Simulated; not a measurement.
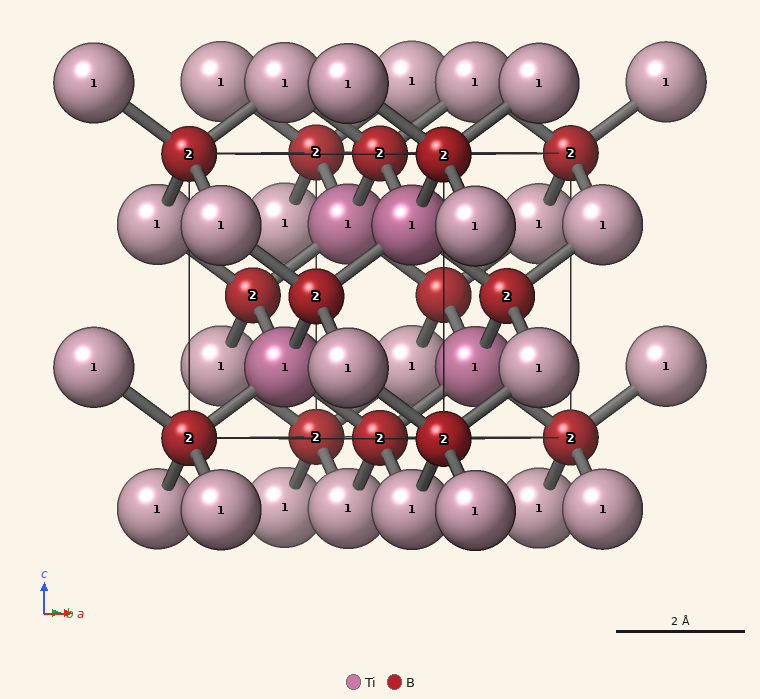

**Figure 1.** The structure (ball-and-stick view of the cell 4 times as large as that of the calculation, set on its symmetry axes, seen at an oblique angle; neighbours outside the cell are drawn fainter; atoms are numbered from 1 in the order of the input). Near neighbours in the crystal (not all of them lie inside the picture): Ti has 4 B at 1.93 Å; B has 4 Ti at 1.93 Å.

Single-point calculation of TiB

- system: TiB (F-43m, 2 atoms in the cell)
- method: DFT PBE, scalar-relativistic, plane waves, PAW, no spin polarisation

The structure derives from an entry of the Crystallography Open Database. It belongs to a series of runs on one base structure; here: volume 11.016 Å³/atom. Figures and captions count atoms from 1; the log counts them from 0 in places.

## Input
```yaml
crystal:
  lattice:
    - [0.0, 2.225028702, 2.225028702]
    - [2.225028702, 0.0, 2.225028702]
    - [2.225028702, 2.225028702, 0.0]
  atoms:
    - { symbol: Ti, position: [0.75, 0.75, 0.75] }
    - { symbol: B, position: [0.0, 0.0, 0.0] }
basis:
  ecutwfc: 420
  ecutrho_ratio: 4
kpoints:
  mp_grid: { grid: [14, 14, 14] }
hamiltonian:
  xc: pbe
scf:
  occupations: { method: gaussian, width: 0.05 }
output:
  forces: true
  stress: true
  eigenvalues: true
```

Hardware: 8 threads of AMD EPYC (Zen 5), 32 GiB of memory available, shared host.

Launch command:
```bash
dft run input.yaml --threads 8 --pin off --max-ram 15360MiB --backend cpu --events-out ev --progress --plain --runs-dir out
```

## Log
```
Engine: dft, x86_64-unknown-linux-gnu
Pseudopotentials: kind: paw
Pseudopotential: Ti, paw, valence charge 12, recommended cutoff 420 eV (normal), Ti.paw
Pseudopotential: B, paw, valence charge 3, recommended cutoff 420 eV (normal), B.paw
Functional definition: PBE
  parameter kappa = 0.804
  parameter beta = 0.06672455060314922
  exchange = pbe_x(kappa = kappa, mu = beta*pi^2/3)
  correlation = pbe_c(beta = beta)
Crystal: 2 atoms, lattice volume = 22.031 Å³
Basis set: ecut = 420 eV, 411 PW (Γ), exchange–correlation on 48×48×48 points (8 copies of the dense FFT grid, shifted against one another)
Bands: 12, of which v1, the nominal top of the filled ones, is band 8 counted from 1 (7 counted from 0)
Symmetry: 24 space group operations
Space group: F-43m (ITA 216), of the structure as read, at distance tolerance 2.8e-5 Å
k-points: 104 of 2744 (time reversal used)
Non-local potential: Ti, projectors of the file, l = 0: 3, l = 1: 2, l = 2: 3, l = 3: 1
Non-local potential: B, projectors of the file, l = 0: 2, l = 1: 2, l = 2: 1
PAW form: soft (Blöchl's): semilocal exchange-correlation on the pseudo side does not see the compensation charge
PAW one-centre angular grid: Ti, 590 points (default); XC on 64 Gauss nodes
PAW one-centre angular grid: B, 110 points (default); XC on 64 Gauss nodes
Initial density: superposition of atomic densities (neutral atoms: chi_scale 0, normalization atom), corrected by the library's trained network
Initial wavefunctions: pseudopotential atomic-orbital guess
Functional: x = pbe(κ = 0.804, μ = 0.2195149727645171), c = pbe(β = 0.06672455060314922)
SCF iter   1: F=—  HF=-2652.953001 eV  |F-HF|=—  |Δ(HF+E_count)|=         —  Δρ=8.04e-3  dr2=1.64e-2  ethr=1.77e-3  ⟨swp⟩=4.6  Hψ=6131  notcnv=0
preconditioner: auto → none  [metal: Δε(μ)=0.034 eV  Ē_g=7.008 eV  σ=0.050 eV  W_gap=0.37  n_scr=8 (ndim 8)  ℏωp=20.9 eV  f_vac=0.000  D(μ)=1.22/eV (n_scr^D=14)  sad-step TF]
SCF iter   2: F=—  HF=-2652.951238 eV  |F-HF|=—  |Δ(HF+E_count)|=   1.76e-3  Δρ=5.28e-3  dr2=7.40e-3  ethr=1.09e-4  ⟨swp⟩=1.0  Hψ=2085  notcnv=0
SCF iter   3: F=—  HF=-2652.949716 eV  |F-HF|=—  |Δ(HF+E_count)|=   1.52e-3  Δρ=5.29e-4  dr2=4.29e-5  ethr=4.93e-5  ⟨swp⟩=2.0  Hψ=1905  notcnv=0
SCF iter   4: F=—  HF=-2652.949723 eV  |F-HF|=—  |Δ(HF+E_count)|=   7.16e-6  Δρ=1.20e-4  dr2=1.63e-6  ethr=2.86e-7  ⟨swp⟩=2.2  Hψ=1810  notcnv=0
iter 5 did not close the SCF: its close was put off for the readings that it lacked (scf_convergence_deferred on its scf_iter line)
SCF iter   5: F=-2652.949723 eV  HF=-2652.949723 eV  |F-HF|=4.39e-8  |Δ(HF+E_count)|=   6.37e-7  Δρ=2.26e-5  dr2=6.77e-8  ethr=1.09e-8  ⟨swp⟩=2.4  Hψ=1670  notcnv=0
SCF iter   6: F=-2652.949723 eV  HF=-2652.949723 eV  |F-HF|=7.10e-10  |Δ(HF+E_count)|=   1.24e-8  Δρ=2.41e-6  dr2=1.45e-9  ethr=4.51e-10  ⟨swp⟩=3.2  Hψ=4540  notcnv=0
SCF 1 converged in 6 iterations: F = -2652.949723 eV  dr2 = 1.45e-9
  greatest PAW one-centre occupation: 0.999 electrons in one spin orbital (limit 2), on the Ti atom at site 0 (counted from 0), in its partial waves of l = 0
SCF converged after 6 iterations
Free energy (F): -2652.949723 eV
Harris-Foulkes:  -2652.949723 eV  (|F-HF|=7.10e-10)
Internal energy: -2652.948125 eV  (E = F + TS)
E sigma→0 (E₀):  -2652.948924 eV
Entropy (-TS):   -0.001598 eV (-0.799 meV/atom)
Fermi energy:    12.544731 eV
--- Per-component energies (eV) ---
  E_band       = -131.311405
  E_kinetic    = 332.755101
  E_local      = -893.785195  (includes V_loc(G=0)·N_el)
  E_nonlocal   = 24.309947
  E_hartree    = 373.273910
  E_xc         = -132.582202
  E_vxc        = -164.026373  (∫ρ·V_xc dr)
  E_paw        = -1128.559673  (= ΣΔE_a)
  E_vpaw       = -177.112106  (= ΣTr[D̂ρ^β])
  E_aug_tail   = 0.000116  (compensation charges beyond the density's cutoff)
  E_ewald      = -1228.360129
  E_smearing   = -0.001598  (= −TS)
  E_closure    = 0.000000  (closes the sum)
  Σ components = -2652.949723   (vs F -2652.949723, Δ=0.00e0)
--- Forces (eV/Å), atoms counted from 1 ---
  atom   1  Ti     0.00000000    -0.00000000     0.00000000
  atom   2  B     -0.00000000     0.00000000     0.00000000
  max |Σ_I F_I| component: 5.55e-16 eV/Å
--- Stress (GPa, compression-positive) ---
       58.670466       0.000000      -0.000000
        0.000000      58.670466       0.000000
       -0.000000       0.000000      58.670466
  P = ⅓ Tr σ = 58.6705 GPa (586.705 kbar)
--- Band table (eV; the first three rows and the last of 104) ---
  k-point 0: bands = ["-42.6938", "-18.9079", "-18.9079", "-18.9079", "3.9078", "10.9819", "10.9819", "10.9819", "15.4119", "15.4119", "23.1909", "23.6885"]
  k-point 1: bands = ["-42.6910", "-18.9301", "-18.9112", "-18.9112", "4.0263", "10.9131", "11.0335", "11.0335", "15.3668", "15.3668", "23.2299", "23.5422"]
  k-point 2: bands = ["-42.6831", "-18.9918", "-18.9203", "-18.9203", "4.3698", "10.7299", "11.1708", "11.1708", "15.2729", "15.2729", "22.4703", "23.5593"]
  k-point 103: bands = ["-42.6181", "-19.2247", "-19.1637", "-19.0818", "8.0573", "9.5826", "12.3831", "12.8259", "14.1334", "15.7669", "17.3759", "18.5642"]
```

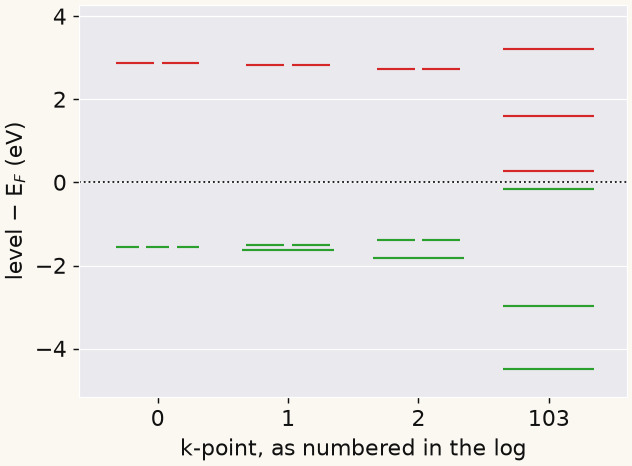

**Figure 2.** Kohn–Sham levels near the Fermi level (dotted) at the few k-points that the log prints; levels within 0.02 eV of each other stand side by side. The system is metallic on the full mesh.

## Results in brief

```tsv
quantity	value
outcome	converged
space group (tolerance 0.01 Å)	F-43m (216)
electrons treated	15
free energy	−2652.9497 eV
Fermi energy	12.545 eV
gap on the k-point mesh	none (metallic)
pressure	58.67 GPa
largest force (length of the vector)	under 0.001 eV/Å
peak memory	0.41 GiB
```

## Remarks

The cell is under a pressure of 59 GPa at this level, so it is not at its equilibrium volume.

The PBE single point behind this (2 atoms in its input) took 0.26 s (wall time) on 8 threads of AMD EPYC 9R45 (Zen 5). The machine was shared, so the time is rough. The program was a development build.
